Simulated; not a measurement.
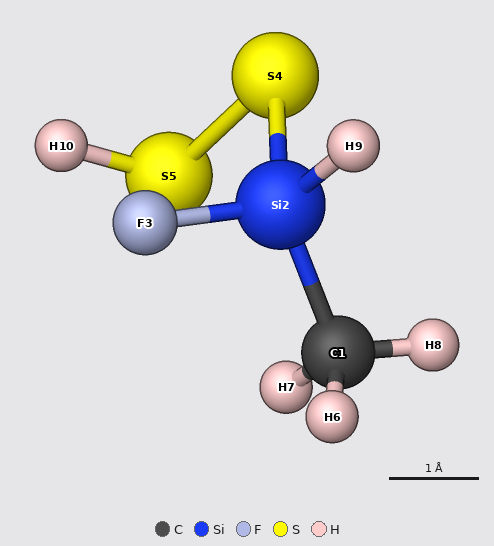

Figure 1. The input geometry (ball-and-stick view, seen at a tilt; atoms are numbered from 1 in the order of the input). Bond lengths as drawn: C–H 1.11 Å, C–Si 1.86 Å, F–Si 1.64 Å, H–S 1.37 Å, H–Si 1.50 Å, S–S 2.12 Å and S–Si 2.16 Å.

Geometry relaxation of CH₅FS₂Si

System: CH₅FS₂Si, SMILES C[SiH](F)SS.
Method: RKS PBE0-D4/def2-TZVP.

The geometry: PBE-D4/def2-SVP start. Figures and captions count atoms from 1; the log counts them from 0 in places.

Input file:
```yaml
crystal:
  periodic: [false, false, false]
  atoms:
    - {symbol: C, position_ang: [-0.843126, -0.501526, 1.062669]}
    - {symbol: Si, position_ang: [0.528679, -0.748833, -0.176275]}
    - {symbol: F, position_ang: [1.911082, -0.112260, 0.446192]}
    - {symbol: S, position_ang: [0.129682, 0.183058, -2.088084]}
    - {symbol: S, position_ang: [-0.192176, 2.155130, -1.372903]}
    - {symbol: H, position_ang: [-0.548114, -0.928250, 2.042305]}
    - {symbol: H, position_ang: [-1.059657, 0.577140, 1.193542]}
    - {symbol: H, position_ang: [-1.766930, -1.008390, 0.717634]}
    - {symbol: H, position_ang: [0.798367, -2.187091, -0.512433]}
    - {symbol: H, position_ang: [1.125293, 2.519822, -1.309647]}
basis:
  gaussian: {orbitals: def2-TZVP}
hamiltonian: {xc: pbe0, dispersion: d4}
relax: {f_tol: 0.005, max_steps: 150}
```

Hardware: 4 threads of AMD EPYC, 23 GiB of memory available, shared host.

Command:
```bash
dft run in.yaml --threads 4 --pin off --events-out ev --progress --plain --max-ram 10444MiB
```

Log:
```
Functional definition: PBE0
  name "PBE0"
  cite "Adamo & Barone, J. Chem. Phys. 110, 6158 (1999) doi:10.1063/1.478522"
  cite "Perdew, Burke & Ernzerhof, Phys. Rev. Lett. 77, 3865 (1996) doi:10.1103/PhysRevLett.77.3865"
  parent pbe
  parameter a = 0.25
  parameter kappa = 0.804
  parameter beta = 0.06672455060314922
  exchange = (1 - a)*pbe_x(kappa = kappa, mu = beta*pi^2/3) + a*exact_x
  correlation = pbe_c(beta = beta)
1366 factors; their error is unknown
mean field evaluation 1: about -33368.6913 eV, gradient 5.4e1 eV
mean field evaluation 2: about -33365.6762 eV, gradient 6.6e1 eV
mean field evaluation 4: about -33374.4935 eV, gradient 3.4e0 eV
mean field evaluation 8: about -33374.5189 eV, gradient 5.1e-2 eV
mean field evaluation 16: about -33374.6043 eV, gradient 1.6e-4 eV
mean field -33374.60434273 eV, -1226.4940874761 hartree, gradient 1.7e-5 eV, S^2 0.000000; 0 other end points of the search recorded, 0 dependent functions left out
the calculation of the forces begins
reference -33374.60437246 eV, -1226.4940885686 hartree; 33, 33 occupied and 170, 170 virtual orbitals, 1366 factors
relax step   1: F+E_penalty+E_count = -33374.84624656 eV  Δ(F+E_penalty+E_count) = +0.000e0 eV  max|allowed force component| = 1.088e0 eV/Å  Δτ_max = 0.0000 Å  (29 SCF iters, accepted)
these checks for a lower state are left out or cut short: starts, cluster_reference, orbital_swaps, neighbouring_geometries, increment
1366 factors; their error is unknown
mean field -33374.67385751 eV, -1226.4966420971 hartree, gradient 2.6e-5 eV, S^2 0.000000; 0 other end points of the search recorded, 0 dependent functions left out
the calculation of the forces begins
reference -33374.67388706 eV, -1226.4966431829 hartree; 33, 33 occupied and 170, 170 virtual orbitals, 1366 factors
relax step   2: F+E_penalty+E_count = -33374.91710487 eV  Δ(F+E_penalty+E_count) = -7.086e-2 eV  max|allowed force component| = 6.542e-1 eV/Å  Δτ_max = 0.0309 Å  (31 SCF iters, accepted)
these checks for a lower state are left out or cut short: starts, cluster_reference, orbital_swaps, neighbouring_geometries, increment
1366 factors; their error is unknown
mean field evaluation 32: about -33374.6875 eV, gradient 2.6e-5 eV
mean field -33374.68748862 eV, -1226.4971430310 hartree, gradient 2.6e-5 eV, S^2 0.000000; 0 other end points of the search recorded, 0 dependent functions left out
the calculation of the forces begins
reference -33374.68751812 eV, -1226.4971441150 hartree; 33, 33 occupied and 170, 170 virtual orbitals, 1366 factors
relax step   3: F+E_penalty+E_count = -33374.93113641 eV  Δ(F+E_penalty+E_count) = -1.403e-2 eV  max|allowed force component| = 1.146e-1 eV/Å  Δτ_max = 0.0321 Å  (31 SCF iters, accepted)
these checks for a lower state are left out or cut short: starts, cluster_reference, orbital_swaps, neighbouring_geometries, increment
1366 factors; their error is unknown
mean field -33374.68760785 eV, -1226.4971474127 hartree, gradient 2.6e-5 eV, S^2 0.000000; 0 other end points of the search recorded, 0 dependent functions left out
the calculation of the forces begins
reference -33374.68763732 eV, -1226.4971484958 hartree; 33, 33 occupied and 170, 170 virtual orbitals, 1366 factors
relax step   4: F+E_penalty+E_count = -33374.93113101 eV  Δ(F+E_penalty+E_count) = +5.397e-6 eV  max|allowed force component| = 7.817e-2 eV/Å  Δτ_max = 0.0332 Å  (31 SCF iters, rejected (line search))
these checks for a lower state are left out or cut short: starts, cluster_reference, orbital_swaps, neighbouring_geometries, increment
1366 factors; their error is unknown
mean field -33374.68899789 eV, -1226.4971984958 hartree, gradient 2.6e-5 eV, S^2 0.000000; 0 other end points of the search recorded, 0 dependent functions left out
the calculation of the forces begins
reference -33374.68902738 eV, -1226.4971995796 hartree; 33, 33 occupied and 170, 170 virtual orbitals, 1366 factors
relax step   5: F+E_penalty+E_count = -33374.93248021 eV  Δ(F+E_penalty+E_count) = -1.344e-3 eV  max|allowed force component| = 2.792e-2 eV/Å  Δτ_max = 0.0166 Å  (31 SCF iters, accepted)
these checks for a lower state are left out or cut short: starts, cluster_reference, orbital_swaps, neighbouring_geometries, increment
1366 factors; their error is unknown
mean field -33374.68942544 eV, -1226.4972142079 hartree, gradient 2.6e-5 eV, S^2 0.000000; 0 other end points of the search recorded, 0 dependent functions left out
the calculation of the forces begins
reference -33374.68945494 eV, -1226.4972152919 hartree; 33, 33 occupied and 170, 170 virtual orbitals, 1366 factors
relax step   6: F+E_penalty+E_count = -33374.93270158 eV  Δ(F+E_penalty+E_count) = -2.214e-4 eV  max|allowed force component| = 6.852e-3 eV/Å  Δτ_max = 0.0131 Å  (31 SCF iters, accepted)
these checks for a lower state are left out or cut short: starts, cluster_reference, orbital_swaps, neighbouring_geometries, increment
1366 factors; their error is unknown
mean field -33374.68945627 eV, -1226.4972153408 hartree, gradient 2.6e-5 eV, S^2 0.000000; 0 other end points of the search recorded, 0 dependent functions left out
the calculation of the forces begins
reference -33374.68948577 eV, -1226.4972164249 hartree; 33, 33 occupied and 170, 170 virtual orbitals, 1366 factors
relax step   7: F+E_penalty+E_count = -33374.93273019 eV  Δ(F+E_penalty+E_count) = -2.861e-5 eV  max|allowed force component| = 6.401e-3 eV/Å  Δτ_max = 0.0055 Å  (32 SCF iters, accepted)
these checks for a lower state are left out or cut short: starts, cluster_reference, orbital_swaps, neighbouring_geometries, increment
1366 factors; their error is unknown
mean field evaluation 64: about -33374.6895 eV, gradient 6.1e-5 eV
mean field -33374.68947988 eV, -1226.4972162087 hartree, gradient 2.6e-5 eV, S^2 0.000000; 0 other end points of the search recorded, 0 dependent functions left out
the calculation of the forces begins
reference -33374.68950939 eV, -1226.4972172929 hartree; 33, 33 occupied and 170, 170 virtual orbitals, 1366 factors
relax step   8: F+E_penalty+E_count = -33374.93275067 eV  Δ(F+E_penalty+E_count) = -2.048e-5 eV  max|allowed force component| = 3.905e-3 eV/Å  Δτ_max = 0.0063 Å  (32 SCF iters, accepted)
these checks for a lower state are left out or cut short: starts, cluster_reference, orbital_swaps, neighbouring_geometries, increment
1366 factors; their error is unknown
mean field -33374.68950091 eV, -1226.4972169815 hartree, gradient 2.6e-5 eV, S^2 0.000000; 0 other end points of the search recorded, 0 dependent functions left out
the calculation of the forces begins
reference -33374.68953042 eV, -1226.4972180658 hartree; 33, 33 occupied and 170, 170 virtual orbitals, 1366 factors
relax step   9: F+E_penalty+E_count = -33374.93276024 eV  Δ(F+E_penalty+E_count) = -9.569e-6 eV  max|allowed force component| = 1.749e-3 eV/Å  Δτ_max = 0.0050 Å  (32 SCF iters, accepted)
```

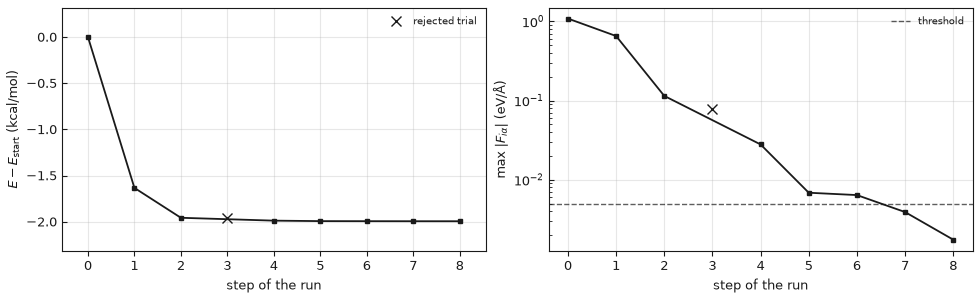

Figure 2. Progress of the relaxation, step by step (the first geometry is step 0 here and step 1 in the log).

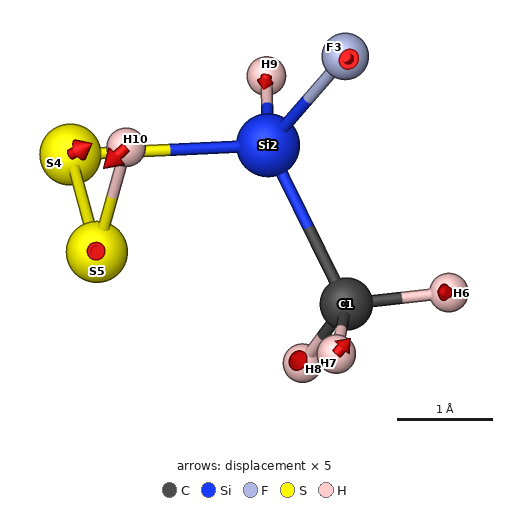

Figure 3. The starting structure with the displacements as red arrows, magnified 5 times (ball-and-stick view, seen at a tilt). The two geometries are laid on each other by the best rigid fit. The energy falls by 2.00 kcal/mol in 8 geometry steps. Largest force component: 1.1 eV/Å at the start, 0.0017 eV/Å at the end. The line search rejected the trial step at point 3 (counted from 0) and went back. The atom that moves furthest after the best rigid fit is H10 (0.068 Å). By element the largest moves are H 0.068 Å, S 0.060 Å, F 0.054 Å, C 0.016 Å, Si 0.016 Å. Among the contacts that change: S4–S5 2.122 → 2.067 Å, Si2–F3 1.644 → 1.601 Å, Si2–S4 2.164 → 2.135 Å, S5–H10 1.368 → 1.346 Å. (Atoms are counted from 1 in the order of the input.)

```
1366 factors; their error is unknown
mean field -33374.68950091 eV, -1226.4972169815 hartree, gradient 3.0e-5 eV, S^2 0.000000; 1 other end points of the search recorded, 0 dependent functions left out
the calculation of the forces begins
reference -33374.68953042 eV, -1226.4972180658 hartree; 33, 33 occupied and 170, 170 virtual orbitals, 1366 factors
Total energy: -33374.93278974 eV, -1226.5061576810 hartree
Atom 0 at    -0.829045    -0.496278     1.057387 Å, force    -0.001273    -0.001749     0.001269 eV/Å
Atom 1 at     0.534973    -0.742770    -0.163231 Å, force    -0.000166     0.001223    -0.000082 eV/Å
Atom 2 at     1.886630    -0.157673     0.464160 Å, force     0.000182     0.000668     0.000585 eV/Å
Atom 3 at     0.171891     0.195593    -2.046834 Å, force    -0.000856    -0.000059    -0.001742 eV/Å
Atom 4 at    -0.201612     2.116865    -1.381611 Å, force     0.001537    -0.001071     0.000156 eV/Å
Atom 5 at    -0.559840    -0.947558     2.015656 Å, force    -0.000675     0.000242    -0.001130 eV/Å
Atom 6 at    -1.019683     0.566911     1.214080 Å, force     0.001077    -0.001001    -0.000703 eV/Å
Atom 7 at    -1.746373    -0.966129     0.695762 Å, force     0.000285     0.001506     0.001311 eV/Å
Atom 8 at     0.772903    -2.166096    -0.508714 Å, force     0.000498    -0.000259    -0.000011 eV/Å
Atom 9 at     1.073255     2.545935    -1.343656 Å, force    -0.000608     0.000501     0.000347 eV/Å
Dipole moment:    -0.148648    -0.045077     0.194737 e Å
```

Trajectory as extended XYZ (Å, eV, eV/Å), 9 frames, from step=1 to step=9:
```
10
Properties=species:S:1:pos:R:3:forces:R:3 step=1 energy=-33374.84625
C    -0.8431   -0.5015    1.0627   -0.1163   0.0330   0.1247
Si    0.5287   -0.7488   -0.1763    0.7034   0.4459   0.2051
F     1.9111   -0.1123    0.4462   -1.0876  -0.5057  -0.4867
S     0.1297    0.1831   -2.0881   -0.0078   0.5597   0.6895
S    -0.1922    2.1551   -1.3729    0.6762  -0.6106  -0.2425
H    -0.5481   -0.9283    2.0423   -0.1454   0.2026  -0.4437
H    -1.0597    0.5771    1.1935    0.1208  -0.5281  -0.0605
H    -1.7669   -1.0084    0.7176    0.4594   0.2351   0.1531
H     0.7984   -2.1871   -0.5124   -0.0465   0.3142   0.0925
H     1.1253    2.5198   -1.3096   -0.5562  -0.1461  -0.0315
10
Properties=species:S:1:pos:R:3:forces:R:3 step=2 energy=-33374.91711
C    -0.8385   -0.5004    1.0602   -0.0092   0.0064  -0.0196
Si    0.5194   -0.7363   -0.1796    0.5691   0.2690   0.3066
F     1.8875   -0.1102    0.4398   -0.6542  -0.2970  -0.2917
S     0.1381    0.1929   -2.0683   -0.0302   0.1579   0.1741
S    -0.1818    2.1265   -1.3676    0.2521  -0.1438  -0.0836
H    -0.5471   -0.9295    2.0269   -0.0331   0.0568  -0.1338
H    -1.0519    0.5655    1.1977    0.0264  -0.1455  -0.0108
H    -1.7511   -1.0005    0.7140    0.1170   0.0690   0.0529
H     0.7908   -2.1613   -0.5067   -0.0237   0.0646   0.0102
H     1.1178    2.5021   -1.3135   -0.2142  -0.0375  -0.0043
10
Properties=species:S:1:pos:R:3:forces:R:3 step=3 energy=-33374.93114
C    -0.8335   -0.4997    1.0559    0.0155  -0.0260  -0.0288
Si    0.5244   -0.7418   -0.1724    0.0848   0.0727   0.1146
F     1.8733   -0.1314    0.4441   -0.0577  -0.0353  -0.0304
S     0.1410    0.1947   -2.0495    0.0395   0.0094  -0.0731
S    -0.1782    2.1208   -1.3757   -0.0754   0.0347   0.0258
H    -0.5468   -0.9295    2.0177    0.0001  -0.0121   0.0335
H    -1.0409    0.5619    1.1956   -0.0029   0.0235   0.0032
H    -1.7447   -0.9920    0.7105   -0.0181  -0.0057  -0.0004
H     0.7860   -2.1634   -0.5020   -0.0174  -0.0173  -0.0238
H     1.1025    2.5292   -1.3212    0.0317  -0.0439  -0.0207
10
Properties=species:S:1:pos:R:3:forces:R:3 step=4 energy=-33374.93113 accepted=F
C    -0.8335   -0.5015    1.0592    0.0008   0.0049  -0.0159
Si    0.5278   -0.7295   -0.1674   -0.0436  -0.0558  -0.0289
F     1.8732   -0.1301    0.4551    0.0548   0.0374   0.0173
S     0.1480    0.2031   -2.0504   -0.0250  -0.0782  -0.0071
S    -0.1852    2.1254   -1.3743    0.0596   0.0256  -0.0017
H    -0.5505   -0.9410    2.0183    0.0047  -0.0048   0.0148
H    -1.0420    0.5588    1.2091   -0.0073   0.0179   0.0097
H    -1.7439   -0.9903    0.7064   -0.0096  -0.0033  -0.0049
H     0.7833   -2.1496   -0.5108   -0.0036  -0.0145  -0.0040
H     1.1059    2.5035   -1.3420   -0.0310   0.0708   0.0207
10
Properties=species:S:1:pos:R:3:forces:R:3 step=5 energy=-33374.93248
C    -0.8323   -0.4999    1.0575    0.0049  -0.0044  -0.0075
Si    0.5289   -0.7402   -0.1676    0.0279   0.0232   0.0268
F     1.8791   -0.1393    0.4503   -0.0203  -0.0154  -0.0023
S     0.1535    0.1970   -2.0487    0.0088  -0.0002  -0.0185
S    -0.1856    2.1210   -1.3744   -0.0245   0.0100   0.0044
H    -0.5527   -0.9356    2.0196    0.0030  -0.0049   0.0091
H    -1.0370    0.5621    1.2022   -0.0003   0.0091   0.0025
H    -1.7446   -0.9866    0.7060   -0.0049  -0.0021  -0.0025
H     0.7791   -2.1627   -0.5063   -0.0047  -0.0039  -0.0070
H     1.0948    2.5328   -1.3355    0.0100  -0.0113  -0.0051
10
Properties=species:S:1:pos:R:3:forces:R:3 step=6 energy=-33374.93270
C    -0.8309   -0.4986    1.0582   -0.0021  -0.0015   0.0009
Si    0.5319   -0.7394   -0.1650   -0.0029  -0.0069  -0.0022
F     1.8829   -0.1487    0.4586   -0.0009   0.0014   0.0002
S     0.1623    0.1972   -2.0485    0.0043   0.0010   0.0044
S    -0.1922    2.1209   -1.3797   -0.0022   0.0004   0.0007
H    -0.5550   -0.9414    2.0185    0.0022   0.0006   0.0000
H    -1.0323    0.5633    1.2091    0.0016   0.0024   0.0004
H    -1.7444   -0.9803    0.7024    0.0007   0.0024  -0.0023
H     0.7741   -2.1625   -0.5089    0.0007   0.0015  -0.0008
H     1.0866    2.5383   -1.3417   -0.0012  -0.0013  -0.0013
10
Properties=species:S:1:pos:R:3:forces:R:3 step=7 energy=-33374.93273
C    -0.8303   -0.4978    1.0579   -0.0028  -0.0023   0.0038
Si    0.5332   -0.7405   -0.1642   -0.0064  -0.0056  -0.0053
F     1.8843   -0.1522    0.4608    0.0036   0.0024   0.0025
S     0.1659    0.1971   -2.0475    0.0002   0.0001   0.0021
S    -0.1954    2.1199   -1.3794    0.0029  -0.0018  -0.0012
H    -0.5565   -0.9431    2.0177    0.0008   0.0012  -0.0012
H    -1.0289    0.5645    1.2105    0.0025  -0.0001  -0.0007
H    -1.7447   -0.9763    0.7002    0.0008   0.0025  -0.0012
H     0.7732   -2.1637   -0.5091    0.0011   0.0017   0.0004
H     1.0823    2.5410   -1.3439   -0.0027   0.0019   0.0007
10
Properties=species:S:1:pos:R:3:forces:R:3 step=8 energy=-33374.93275
C    -0.8295   -0.4968    1.0575   -0.0024  -0.0025   0.0037
Si    0.5344   -0.7418   -0.1635   -0.0039  -0.0023  -0.0038
F     1.8859   -0.1559    0.4630    0.0025   0.0017   0.0018
S     0.1697    0.1963   -2.0470   -0.0012   0.0003   0.0002
S    -0.1991    2.1180   -1.3802    0.0033  -0.0013  -0.0014
H    -0.5583   -0.9453    2.0166   -0.0003   0.0010  -0.0018
H    -1.0239    0.5660    1.2124    0.0023  -0.0014  -0.0011
H    -1.7455   -0.9707    0.6976    0.0007   0.0022   0.0004
H     0.7727   -2.1651   -0.5092    0.0011   0.0005   0.0010
H     1.0768    2.5441   -1.3443   -0.0020   0.0017   0.0010
10
Properties=species:S:1:pos:R:3:forces:R:3 step=9 energy=-33374.93276
C    -0.8290   -0.4963    1.0574   -0.0013  -0.0017   0.0013
Si    0.5350   -0.7428   -0.1632   -0.0002   0.0012  -0.0001
F     1.8866   -0.1577    0.4642    0.0002   0.0007   0.0006
S     0.1719    0.1956   -2.0468   -0.0009  -0.0001  -0.0017
S    -0.2016    2.1169   -1.3816    0.0015  -0.0011   0.0002
H    -0.5598   -0.9476    2.0157   -0.0007   0.0002  -0.0011
H    -1.0197    0.5669    1.2141    0.0011  -0.0010  -0.0007
H    -1.7464   -0.9661    0.6958    0.0003   0.0015   0.0013
H     0.7729   -2.1661   -0.5087    0.0005  -0.0003   0.0000
H     1.0733    2.5459   -1.3437   -0.0006   0.0005   0.0003
```

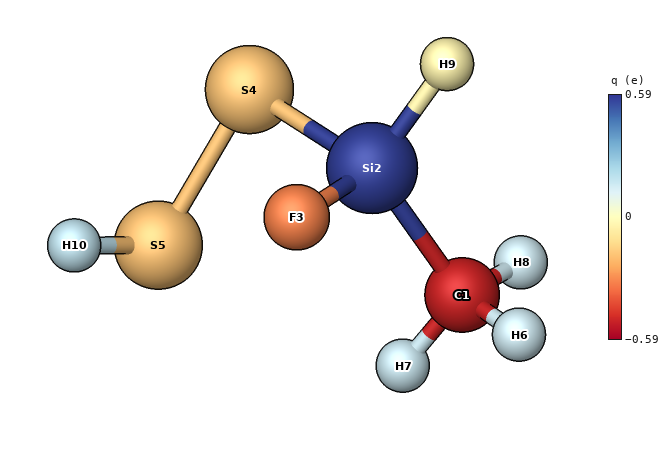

Figure 4. Mulliken charges, as the colour of each atom (ball-and-stick view, seen at a tilt; atoms are numbered from 1 in the order of the input; Mulliken charges depend strongly on the basis). By element: C −0.49, Si +0.56, F −0.31, S −0.18 and H −0.04 to +0.18 e.

Summary:

- outcome: converged
- total energy: −33374.9328 eV
- mean-field energy: −33374.6895 eV
- dispersion energy: −0.2433 eV
- SCF solution under orbital rotations: stable
- largest force (length of the vector) at the end: 0.003 eV/Å
- dipole moment: 1.20 D
- wall time: 32 s (CPU time 2 min)
- peak memory: 0.63 GiB
